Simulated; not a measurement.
# Hf3N2: C on a N site, part 3 of 4

What does C on a N site do to the electrons of Hf3N2 (R-3m host)? The defect is relaxed in a supercell and its densities are compared with the perfect crystal's.

DFT PBE, scalar-relativistic, plane waves, PAW. Earlier steps stand in the parts before.

### Step 4. The neutral defect

input.yaml

```yaml
crystal:
  lattice:
    - [6.397704, 0.0, 0.0]
    - [-1.599426, -0.923429, -7.754843]
    - [-1.599426, 8.310861, -1.0e-06]
  atoms:
    - { symbol: Hf, position: [0.351518011, 0.6643040883, 0.7426696668] }
    - { symbol: Hf, position: [0.0182140735, 0.6614498154, 0.4083716396] }
    - { symbol: Hf, position: [0.6845955893, 0.6636777467, 0.0755511502] }
    - { symbol: Hf, position: [0.8520976561, 0.6644132362, 0.742156114] }
    - { symbol: Hf, position: [0.5172687279, 0.661128176, 0.4085292914] }
    - { symbol: Hf, position: [0.1853678277, 0.6626632336, 0.0760303172] }
    - { symbol: Hf, position: [0.8158506122, 0.3379029347, 0.924996659], spin: 0.2 }
    - { symbol: Hf, position: [0.4821350467, 0.3377842718, 0.5907804955], spin: 0.2 }
    - { symbol: Hf, position: [0.1480041515, 0.3368668938, 0.2580628664] }
    - { symbol: Hf, position: [0.3152690343, 0.3379773188, 0.9253580733], spin: 0.2 }
    - { symbol: Hf, position: [0.9818945223, 0.3385162832, 0.5918390711] }
    - { symbol: Hf, position: [0.6480204846, 0.33727689, 0.256710903] }
    - { symbol: Hf, position: [0.0002173574, 0.0003682711, -0.000375271] }
    - { symbol: Hf, position: [0.6657143619, 0.0013671688, 0.6672777084], spin: 0.2 }
    - { symbol: Hf, position: [0.3333166629, 0.9995544508, 0.3335156339] }
    - { symbol: Hf, position: [0.4998558729, 0.0011150584, -0.0015794774], spin: 0.2 }
    - { symbol: Hf, position: [0.1683274606, 0.0016108017, 0.6672155787], spin: 0.2 }
    - { symbol: Hf, position: [0.8329617291, 0.9995762452, 0.3336142631] }
    - { symbol: C, position: [0.4915056423, 0.1702321842, 0.7964705304], spin: 0.2 }
    - { symbol: "N", position: [0.1568152717, 0.1679616892, 0.4621361141] }
    - { symbol: "N", position: [0.8252955007, 0.1676204215, 0.1306998127] }
    - { symbol: "N", position: [0.9911023884, 0.1683151466, 0.7964775796] }
    - { symbol: "N", position: [0.6578852798, 0.1676596971, 0.4620246994] }
    - { symbol: "N", position: [0.3236350537, 0.1672402884, 0.1305566326] }
    - { symbol: "N", position: [0.67652688, 0.832588371, 0.8704118315] }
    - { symbol: "N", position: [0.3417035366, 0.8317563102, 0.5357987286] }
    - { symbol: "N", position: [0.009431229, 0.8333487724, 0.2037148051] }
    - { symbol: "N", position: [0.1748246701, 0.8323534621, 0.8704221127] }
    - { symbol: "N", position: [0.8415180791, 0.831413387, 0.5354449674] }
    - { symbol: "N", position: [0.5089453617, 0.8325442272, 0.2047975297] }
magnetization:
  spin_polarized: true
basis:
  ecutwfc: 420
  fft_grid_basis: typed
kpoints:
  mp_grid: { grid: [2, 2, 2] }
hamiltonian:
  xc: pbe
  pseudopotentials: { kind: paw }
scf:
  occupations: { method: gaussian, width: 0.05 }
output:
  forces: true
  stress: false
  eigenvalues: true
  bader: true
  write_density: true
  volumetric_format: npy
  populations: true
```

Launch:

```bash
dft run input.yaml --threads 4 --pin off --max-ram 10240MiB --backend cpu --events-out ev --progress --plain --runs-dir out
```

Output:

```text
Warning: RAYON_NUM_THREADS=4 ignored (pool sized by the plan → 4); use --threads N
Engine: dft, aarch64-unknown-linux-gnu
Pseudopotentials: kind: paw
Pseudopotential: Hf, paw, valence charge 26, recommended cutoff 420 eV (normal), Hf.paw
Pseudopotential: C, paw, valence charge 4, recommended cutoff 420 eV (normal), C.paw
Pseudopotential: N, paw, valence charge 5, recommended cutoff 420 eV (normal), N.paw
Functional definition: PBE
  parameter kappa = 0.804
  parameter beta = 0.06672455060314922
  exchange = pbe_x(kappa = kappa, mu = beta*pi^2/3)
  correlation = pbe_c(beta = beta)
Crystal: 30 atoms, lattice volume = 412.328 Å³
Basis set: ecut = 420 eV, 8073 PW (Γ), exchange–correlation on 90×108×120 points (8 copies of the dense FFT grid, shifted against one another)
Bands: 318, of which v1, the nominal top of the filled ones, is band 264 counted from 1 (263 counted from 0)
Symmetry: 1 space group operations
Space group: P1 (ITA 1), of the structure as read, at distance tolerance 7.4e-5 Å
Magnetic group: BNS 1.1 (UNI 1), of the structure as read, at distance tolerance 7.4e-5 Å
k-points: 8
Non-local potential: Hf, projectors of the file, l = 0: 3, l = 1: 2, l = 2: 2, l = 3: 3
Non-local potential: C, projectors of the file, l = 0: 2, l = 1: 2, l = 2: 1
Non-local potential: N, projectors of the file, l = 0: 2, l = 1: 2, l = 2: 1
PAW form: soft (Blöchl's): semilocal exchange-correlation on the pseudo side does not see the compensation charge
PAW one-centre angular grid: Hf, 590 points (default); XC on 64 Gauss nodes
PAW one-centre angular grid: C, 110 points (default); XC on 64 Gauss nodes
PAW one-centre angular grid: N, 110 points (default); XC on 64 Gauss nodes
Initial density: superposition of atomic densities (chi_scale 0.1, normalization cell, long waves kept (reshape's long-wave potential 0.88 eV rms))
Starting moments: Σ|m| = 1.4 μB on 7 of 30 sites
Initial wavefunctions: pseudopotential atomic-orbital guess
Functional: x = pbe(κ = 0.804, μ = 0.2195149727645171), c = pbe(β = 0.06672455060314922)
SCF iter   1: F=—  HF=-287524.552998 eV  |F-HF|=—  |Δ(HF+E_count)|=         —  Δρ=4.13e-2 (↑4.13e-2 ↓4.12e-2)  dr2=2.19e2  dr2_m=4.14e-2  M=0.034 μB ∫|m|=0.196 μB  β_m=0.30  ethr=3.10e-3  ⟨swp⟩=5.2  Hψ=14265  notcnv=0  defer=136
Mixer restart at iter 1: flushing history
preconditioner: auto → Resta (q_TF=auto, 2.842 Å⁻¹)  ε∞=6.3  [insulator: Δε(μ)=0.060 eV  Ē_g=17.580 eV  σ=0.050 eV  W_gap=0.60  n_scr=160 (ndim 8)  ℏωp=40.5 eV  f_vac=0.000  D(μ)=3.48/eV (n_scr^D=14)  ε∞_Penn≈6.3]
spin=Collinear: Resta preconditioning applied to the charge; magnetization (m = ρ↑ − ρ↓) channel mixes plain (no charge-response kernel on spin).
SCF iter   2: F=—  HF=-287506.473544 eV  |F-HF|=—  |Δ(HF+E_count)|=    1.81e1  Δρ=2.42e-2 (↑2.39e-2 ↓2.42e-2)  dr2=6.50e1  dr2_m=2.09e-2  M=0.005 μB ∫|m|=0.169 μB  β_m=0.47  ethr=3.10e-3  ⟨swp⟩=2.9  Hψ=6614  notcnv=0  defer=766
SCF iter   3: F=—  HF=-287500.111491 eV  |F-HF|=—  |Δ(HF+E_count)|=    6.36e0  Δρ=8.95e-3 (↑8.75e-3 ↓8.95e-3)  dr2=1.53e0  dr2_m=1.99e-3  M=0.033 μB ∫|m|=0.081 μB  β_m=0.49  ethr=3.10e-3  ⟨swp⟩=3.0  Hψ=6837  notcnv=0  defer=762
SCF iter   4: F=—  HF=-287500.397275 eV  |F-HF|=—  |Δ(HF+E_count)|=   2.86e-1  Δρ=5.15e-3 (↑5.10e-3 ↓5.15e-3)  dr2=6.02e-1  dr2_m=5.06e-4  M=0.017 μB ∫|m|=0.051 μB  β_m=0.61  ethr=2.90e-4  ⟨swp⟩=2.0  Hψ=8155  notcnv=0  defer=774
SCF iter   5: F=—  HF=-287500.474967 eV  |F-HF|=—  |Δ(HF+E_count)|=   7.77e-2  Δρ=2.36e-3 (↑2.36e-3 ↓2.31e-3)  dr2=1.02e-1  dr2_m=5.31e-5  M=0.009 μB ∫|m|=0.023 μB  β_m=0.56  ethr=1.14e-4  ⟨swp⟩=2.1  Hψ=9403  notcnv=0  defer=774
SCF iter   6: F=—  HF=-287500.423824 eV  |F-HF|=—  |Δ(HF+E_count)|=   5.11e-2  Δρ=9.49e-4 (↑9.49e-4 ↓9.34e-4)  dr2=1.77e-2  dr2_m=3.99e-6  M=0.005 μB ∫|m|=0.011 μB  β_m=0.68  ethr=1.93e-5  ⟨swp⟩=2.2  Hψ=8056  notcnv=0  defer=770
SCF iter   7: F=—  HF=-287500.433355 eV  |F-HF|=—  |Δ(HF+E_count)|=   9.53e-3  Δρ=2.43e-4 (↑2.37e-4 ↓2.43e-4)  dr2=1.12e-3  dr2_m=6.84e-7  M=0.003 μB ∫|m|=0.005 μB  β_m=0.74  ethr=3.36e-6  ⟨swp⟩=2.1  Hψ=9344  notcnv=0  defer=770
SCF iter   8: F=—  HF=-287500.434021 eV  |F-HF|=—  |Δ(HF+E_count)|=   6.66e-4  Δρ=1.66e-4 (↑1.66e-4 ↓1.64e-4)  dr2=6.35e-4  dr2_m=1.58e-7  M=0.002 μB ∫|m|=0.003 μB  β_m=0.67  ethr=2.12e-7  ⟨swp⟩=2.1  Hψ=9538  notcnv=0  defer=770
SCF iter   9: F=—  HF=-287500.433863 eV  |F-HF|=—  |Δ(HF+E_count)|=   1.59e-4  Δρ=4.98e-5 (↑4.98e-5 ↓4.90e-5)  dr2=6.45e-5  dr2_m=5.44e-8  M=0.002 μB ∫|m|=0.002 μB  β_m=0.68  ethr=1.20e-7  ⟨swp⟩=2.1  Hψ=9262  notcnv=0  defer=770
SCF iter  10: F=—  HF=-287500.433876 eV  |F-HF|=—  |Δ(HF+E_count)|=   1.31e-5  Δρ=1.83e-5 (↑1.83e-5 ↓1.73e-5)  dr2=7.69e-6  dr2_m=1.49e-8  M=0.001 μB ∫|m|=0.001 μB  β_m=0.75  ethr=1.22e-8  ⟨swp⟩=2.2  Hψ=9356  notcnv=0  defer=770
SCF iter  11: F=—  HF=-287500.433878 eV  |F-HF|=—  |Δ(HF+E_count)|=   2.07e-6  Δρ=1.06e-5 (↑1.06e-5 ↓9.69e-6)  dr2=2.40e-6  dr2_m=6.14e-9  M=0.001 μB ∫|m|=0.001 μB  β_m=0.77  ethr=1.46e-9  ⟨swp⟩=2.2  Hψ=9766  notcnv=0  defer=770
SCF iter  12: F=—  HF=-287500.433878 eV  |F-HF|=—  |Δ(HF+E_count)|=   3.57e-8  Δρ=5.56e-6 (↑5.40e-6 ↓5.56e-6)  dr2=7.44e-7  dr2_m=2.74e-9  M=0.001 μB ∫|m|=0.001 μB  β_m=0.68  ethr=4.55e-10  ⟨swp⟩=2.1  Hψ=9262  notcnv=0  defer=770
SCF iter  13: F=—  HF=-287500.433878 eV  |F-HF|=—  |Δ(HF+E_count)|=   1.75e-7  Δρ=1.75e-6 (↑1.75e-6 ↓1.70e-6)  dr2=5.26e-8  dr2_m=1.41e-9  M=0.000 μB ∫|m|=0.000 μB  β_m=0.73  ethr=1.41e-10  ⟨swp⟩=2.2  Hψ=9224  notcnv=0  defer=770
SCF iter  14: F=—  HF=-287500.433878 eV  |F-HF|=—  |Δ(HF+E_count)|=   2.03e-8  Δρ=8.56e-7 (↑8.56e-7 ↓8.10e-7)  dr2=1.87e-8  dr2_m=6.44e-10  M=0.000 μB ∫|m|=0.000 μB  β_m=0.73  ethr=9.98e-12  ⟨swp⟩=11.2  Hψ=28359  notcnv=0
SCF iter  15: F=-287500.433878 eV  HF=-287500.433878 eV  |F-HF|=1.86e-9  |Δ(HF+E_count)|=  4.07e-10  Δρ=4.35e-7 (↑4.35e-7 ↓4.05e-7)  dr2=2.42e-9  dr2_m=3.12e-10  M=0.000 μB ∫|m|=0.000 μB  ethr=3.54e-12  ⟨swp⟩=4.2  Hψ=13602  notcnv=0
SCF 1 converged in 15 iterations: F = -287500.433878 eV  dr2 = 2.42e-9
WARN: the starting moments were not kept: the SCF closed with an absolute magnetisation of 2.3e-4 μB, where they sum to 1.4 μB in size (7 sites). That is at most 0.1 of that sum. Measured as dr2_m measures the in/out step, that magnetisation stands 1.0e-9 eV from none, at or under the dr2_threshold of 1.0e-7 eV: it is no larger than a step whose dr2_m would equal this threshold. The system may hold no moment; this SCF shows only that its start led to no more than that. To try another start: raise the starting moments (crystal.atoms[].spin, magnetization.per_species, magnetization.initial_magnetization, or on a non-collinear deck that types none of these the spinor_matrix: blocks that start its atoms; where the total moment is fixed, keep their sum and leave initial_magnetization as it is; typed ones take the place of any that the run laid by itself, positive ones on a crystal's lanthanoids without a Hubbard term where scf.initial_density.shell_occupations: [] is typed) or, if the notice of its spin-set hold's release reads "site moments contracting" or "site moments show no strong build", lengthen the hold (scf.mixing.spin_hold: { on: { confirm: 4 } }). Each may lead to a state that holds a moment. A second SCF, from the converged charge density, with the starting moments and any scf.initial_density.shell_occupations laid on it anew, would have followed, and was not run: the deck does not ask for one (magnetization.retry_lost_moments is false, the default). To let it run, set magnetization.retry_lost_moments: true and run the deck again, where that key's refused combinations let it; where memory then withholds it, that run's warning says so.
SCF converged after 15 iterations
Magnetization: 0.0002 μB (263.5001 up, 263.4999 down)
Absolute magnetization: 0.0002 μB (∫|ρ↑−ρ↓|, with the PAW one-centre terms)
Spin contamination: 0.0000 ħ² per cell (⟨S²⟩ above its minimum at these occupations)
Per-site moments (μB) at R_I (Å): [(4.743749394552899e-6, 0.9307806749892477), (2.2568365416455666e-6, 0.9312188696940921), (4.516993194667641e-6, 0.933363452299597), (3.2954654661476102e-6, 0.9276224867187505), (5.768787495013764e-6, 0.9321495982088001), (6.599125675295243e-6, 0.932073457507433), (4.451353788396222e-6, 0.9305574049658903), (5.647052508674781e-6, 0.9351350554143117), (3.2597011664240976e-6, 0.928380541565068), (4.967081348898857e-6, 0.9313707186743096), (2.994124321049813e-6, 0.9350621856118138), (4.291179204478326e-6, 0.9314154182658915), (-3.310195590044254e-7, 0.9294946448113752), (-1.2335219863603837e-7, 0.9305735368188233), (1.811903390861682e-7, 0.928308178392928), (-1.2455190442095125e-7, 0.930233734598688), (8.41839508321637e-9, 0.9302196454450883), (2.093899861550104e-7, 0.9278323266846796), (8.6227829928863e-7, 0.9302196454450883), (-3.3333243748458393e-7, 0.9305102160163528), (4.797861289366888e-7, 0.928380541565068), (-2.987788188694651e-7, 0.9310474515552297), (-2.2675811018862e-7, 0.9290456656060189), (4.714165944484984e-8, 0.9299600628751397), (5.982105064449732e-7, 0.9298812088414288), (4.619928501416527e-7, 0.928308178392928), (3.324426737543865e-7, 0.9291039815843577), (8.645901343270681e-7, 0.9276224867187505), (1.7270202335950321e-7, 0.9278323266846796), (9.018099203240774e-7, 0.9283332540492129)]
Free energy (F): -287500.433878 eV
Harris-Foulkes:  -287500.433878 eV  (|F-HF|=1.86e-9)
Internal energy: -287500.418972 eV  (E = F + TS)
E sigma→0 (E₀):  -287500.426425 eV
Entropy (-TS):   -0.014906 eV (-0.497 meV/atom)
Fermi energy:    21.817684 eV
--- Per-component energies (eV) ---
  E_band       = 2268.508295
  E_kinetic    = 9179.457643
  E_local      = -87930.957119  (includes V_loc(G=0)·N_el)
  E_nonlocal   = -21863.255412
  E_hartree    = 41608.281789
  E_xc         = -6130.561732
  E_vxc        = -5720.866940  (∫ρ·V_xc dr)
  E_paw        = -126199.708304  (= ΣΔE_a)
  E_vpaw       = 25387.565146  (= ΣTr[D̂ρ^β])
  E_aug_tail   = 0.001043  (compensation charges beyond the density's cutoff)
  E_ewald      = -96163.676879
  E_smearing   = -0.014906  (= −TS)
  E_closure    = 0.000000  (closes the sum)
  Σ components = -287500.433878   (vs F -287500.433878, Δ=0.00e0)
--- Forces (eV/Å), atoms counted from 1 ---
  atom   1  Hf    -0.01353207     0.00665777    -0.01856479
  atom   2  Hf    -0.01939718     0.00284431    -0.01475780
  atom   3  Hf    -0.00908633     0.00826155    -0.01258439
  atom   4  Hf    -0.00970984    -0.01272435    -0.01409370
  atom   5  Hf    -0.02821385     0.00451290    -0.01575007
  atom   6  Hf    -0.01644916    -0.00444446    -0.01302438
  atom   7  Hf     0.00059147     0.00339661    -0.00656374
  atom   8  Hf     0.01479356    -0.00836541    -0.00579677
  atom   9  Hf     0.02947933    -0.00307752     0.00752867
  atom  10  Hf     0.00352307    -0.00145510     0.00850529
  atom  11  Hf     0.00620967    -0.01365654     0.01202981
  atom  12  Hf     0.03567505     0.00597893     0.01094506
  atom  13  Hf    -0.01285982    -0.00425355     0.00072124
  atom  14  Hf     0.00018201    -0.00507494    -0.01333559
  atom  15  Hf    -0.00113305     0.00210744    -0.00580803
  atom  16  Hf    -0.00421087     0.00043444    -0.01271345
  atom  17  Hf     0.00389968    -0.00283235    -0.00686612
  atom  18  Hf     0.00302981     0.00680755    -0.00102518
  atom  19  C      0.00274609     0.00601836     0.01790880
  atom  20  N     -0.01010826     0.00935323     0.01593311
  atom  21  N     -0.00888952     0.00944865     0.01653666
  atom  22  N      0.00388502     0.01278987     0.01570510
  atom  23  N     -0.00203390     0.00524401     0.00883760
  atom  24  N     -0.01040950     0.01047468     0.00731200
  atom  25  N      0.00051609    -0.00958265     0.00574786
  atom  26  N      0.01337089    -0.00201216    -0.00285396
  atom  27  N      0.00168744    -0.00427838     0.00165147
  atom  28  N      0.00444137    -0.00642411     0.00132694
  atom  29  N      0.01396344    -0.01087516     0.00803850
  atom  30  N      0.00803932    -0.00527487     0.00491460
  max |Σ_I F_I| component: 9.52e-5 eV/Å
--- Band table (eV; the first three rows and the last of 16) ---
  k-point 0 ↑: bands = ["-40.5770", "-40.5542", "-40.5531", "-40.3343", "-40.3200", "-40.3063", "-39.7564", "-39.7344", "-39.7270", "-39.7202", "-39.7152", "-39.7087", "-39.7063", "-39.7021", "-39.6998", "-39.5522", "-39.5280", "-39.5114", "-9.7438", "-9.6622", "-9.5991", "-9.5417", "-9.5277", "-9.4582", "-9.4145", "-9.3825", "-9.2885", "-9.2412", "-9.2122", "-9.1773", "-9.1736", "-9.1499", "-9.0826", "-9.0323", "-8.9178", "-8.8785", "-8.8043", "-8.7648", "-8.7626", "-8.7462", "-8.7272", "-8.6848", "-8.6787", "-8.6707", "-8.6436", "-8.6151", "-8.5883", "-8.4988", "-8.4836", "-8.4608", "-8.4431", "-8.4361", "-8.4051", "-8.3833", "-8.3422", "-8.3196", "-8.3160", "-8.3099", "-8.2955", "-8.2853", "-8.2774", "-8.2342", "-8.2202", "-8.1979", "-8.1954", "-8.1820", "-8.1758", "-8.1635", "-8.1571", "-8.1384", "-8.0462", "-8.0084", "5.4632", "6.2876", "6.3014", "6.3995", "6.4476", "6.5984", "6.7224", "6.7453", "6.8292", "6.8478", "6.9930", "9.4914", "9.4991", "9.5033", "9.5067", "9.5070", "9.5094", "9.5152", "9.5173", "9.5264", "9.5271", "9.5288", "9.5311", "9.5328", "9.5343", "9.5386", "9.5387", "9.5397", "9.5428", "9.5513", "9.5571", "9.5755", "9.6852", "9.7297", "9.7333", "9.7348", "9.7357", "9.7394", "9.7461", "9.7469", "9.7554", "9.7572", "9.7589", "9.7682", "9.7692", "9.7704", "9.7714", "9.7776", "9.7808", "9.7810", "9.7910", "9.7926", "9.7942", "10.3003", "10.3042", "10.3055", "10.3072", "10.3090", "10.3104", "10.3115", "10.3137", "10.3145", "10.3161", "10.3178", "10.3188", "10.3195", "10.3209", "10.3225", "10.3229", "10.3231", "10.3250", "10.3267", "10.3277", "10.3292", "10.3297", "10.3304", "10.3316", "10.3323", "10.3344", "10.3355", "10.3360", "10.3369", "10.3379", "10.3406", "10.3414", "10.3430", "10.3432", "10.3438", "10.3461", "10.3464", "10.3474", "10.3481", "10.3495", "10.3504", "10.3518", "10.3527", "10.3545", "10.3557", "10.3563", "10.3577", "10.3584", "10.3595", "10.3606", "10.3620", "10.3624", "10.3651", "10.3652", "10.3672", "10.3692", "10.3704", "10.3714", "10.3728", "10.3741", "10.3822", "10.3837", "10.3924", "10.4282", "10.4898", "10.4942", "10.4979", "10.4983", "10.5080", "10.5093", "10.5103", "10.5135", "10.5171", "10.5228", "10.5258", "10.5267", "10.5305", "10.5374", "10.5413", "10.5422", "10.5465", "10.5543", "10.5629", "10.5678", "11.3140", "14.1575", "14.3250", "14.8433", "14.9454", "15.0073", "15.0525", "15.9031", "15.9215", "15.9792", "16.0431", "16.2034", "16.5049", "16.5082", "16.5749", "16.6168", "16.6805", "16.7010", "16.7382", "16.8141", "16.8192", "16.8479", "16.8704", "16.9624", "17.1011", "17.1604", "17.2060", "17.2299", "17.2781", "17.3661", "17.6056", "17.8977", "18.1276", "18.1935", "18.2168", "18.7877", "18.9844", "19.0295", "19.5696", "19.7710", "19.8246", "19.9861", "20.0033", "20.3198", "20.4226", "20.8995", "20.9137", "21.0373", "21.4504", "21.5073", "21.5301", "21.6062", "21.6298", "21.6780", "22.4291", "22.4358", "22.5133", "22.5923", "22.8048", "22.8209", "23.3197", "23.3650", "23.7547", "23.8123", "23.8689", "23.9356", "24.0664", "24.1073", "24.1588", "24.1676", "24.6566", "24.7143", "24.7280", "24.7923", "24.8290", "24.9100", "25.0532", "25.1321", "25.2888", "25.3841", "25.4121", "25.4857", "25.5275", "25.7917", "26.2145", "26.2335", "26.2372", "26.2705", "26.2861", "26.3506", "26.4395", "26.4778", "26.5383", "26.5772", "26.6352", "26.8380", "26.8875", "26.9039", "26.9421", "26.9635", "26.9958", "27.1288", "27.1724", "27.2213", "27.3753", "27.5915", "27.7244", "27.7321", "27.7640"]
[... 3 lines left out ...]
--- Löwdin populations: 30 sites ---
  site symbol       q [e]    m [muB]
     0     Hf     25.5783     0.0000
     1     Hf     25.5857     0.0000
     2     Hf     25.5852     0.0000
     3     Hf     25.5775     0.0000
     4     Hf     25.5870     0.0000
     5     Hf     25.5869     0.0000
     6     Hf     25.5966     0.0000
     7     Hf     25.5874     0.0000
     8     Hf     25.5789     0.0000
     9     Hf     25.5946     0.0000
    10     Hf     25.5755     0.0000
    11     Hf     25.5782     0.0000
    12     Hf     25.2685    -0.0000
    13     Hf     25.2973    -0.0000
    14     Hf     25.2685     0.0000
    15     Hf     25.2974    -0.0000
    16     Hf     25.2976    -0.0000
    17     Hf     25.2698     0.0000
    18      C      4.7217     0.0000
    19      N      5.6567     0.0000
    20      N      5.6561     0.0000
    21      N      5.6514    -0.0000
    22      N      5.6569     0.0000
    23      N      5.6553     0.0000
    24      N      5.6538     0.0000
    25      N      5.6566     0.0000
    26      N      5.6584     0.0000
    27      N      5.6544     0.0000
    28      N      5.6613     0.0000
    29      N      5.6564     0.0000
  spilling = 0.002561 (of n_electrons = 527.000000)
--- Bader charges: 30 sites ---
  site symbol  charge [e]  shift [e] shared [e]    m [muB]
     0     Hf      0.8069     0.0008     0.8069     0.0000
     1     Hf      0.8767     0.0008     0.8767     0.0000
     2     Hf      0.8806     0.0008     0.8584     0.0000
     3     Hf      0.8889     0.0009     0.8809     0.0000
     4     Hf      0.8016     0.0008     0.8016     0.0000
     5     Hf      0.9036     0.0008     0.8789     0.0000
     6     Hf      1.0641     0.0007     1.0500     0.0000
     7     Hf      1.0706     0.0007     1.0706     0.0000
     8     Hf      0.8917     0.0009     0.8917     0.0000
     9     Hf      1.0706     0.0007     1.0706     0.0000
    10     Hf      0.8555     0.0008     0.8555     0.0000
    11     Hf      0.8640     0.0008     0.8640     0.0000
    12     Hf      1.9793     0.0024     1.9791     0.0000
    13     Hf      1.9500     0.0020     1.9500     0.0000
    14     Hf      1.9837     0.0024     1.9837     0.0000
    15     Hf      1.9472     0.0020     1.9472     0.0000
    16     Hf      1.9492     0.0020     1.9492     0.0000
    17     Hf      1.9870     0.0025     1.9870     0.0000
    18      C     -2.0996     0.0015    -2.0996     0.0000
    19      N     -1.8723     0.0019    -1.8723     0.0000
    20      N     -1.8728     0.0020    -1.8728     0.0000
    21      N     -1.8693     0.0020    -1.8693     0.0000
    22      N     -1.8725     0.0019    -1.8725     0.0000
    23      N     -1.8730     0.0020    -1.8730     0.0000
    24      N     -1.8761     0.0020    -1.8761     0.0000
    25      N     -1.8728     0.0019    -1.8728     0.0000
    26      N     -1.8785     0.0020    -1.8785     0.0000
    27      N     -1.8756     0.0020    -1.8756     0.0000
    28      N     -1.8666     0.0017    -1.8666     0.0000
    29      N     -1.8727     0.0019    -1.8727     0.0000
  maxima off the nuclei: 1, with 0.0693 electrons
  on the straight line to a nucleus their density falls by 4.5e-5 of itself; PAW files or a low cutoff
  can make one that falls by little (a run on other files and one at a higher cutoff tell): if they did, read the shared
  charge, to which what the maxima have on the atom's side is counted
  estimated error of the sums over rays = 8.4e-4 e
```

Run time: 3 min. Hardware: 4 threads of Arm Neoverse V2, shared host; peak memory 3.4 GiB.

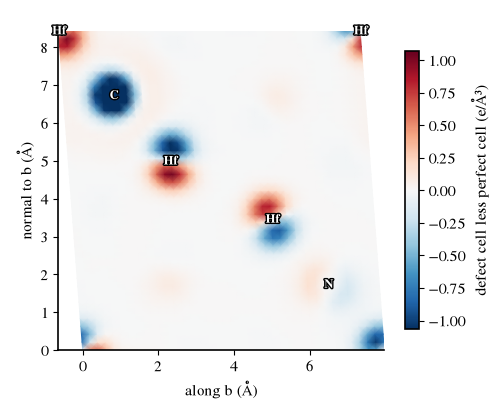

Density of the defect cell less that of the perfect one in a lattice plane of the grid's cell (edges 7.97 and 8.46 Å, at 0.500 of the third edge), which holds Hf and C and N; moved atoms show as pairs of gain and loss.

[end of part 3 of 4]
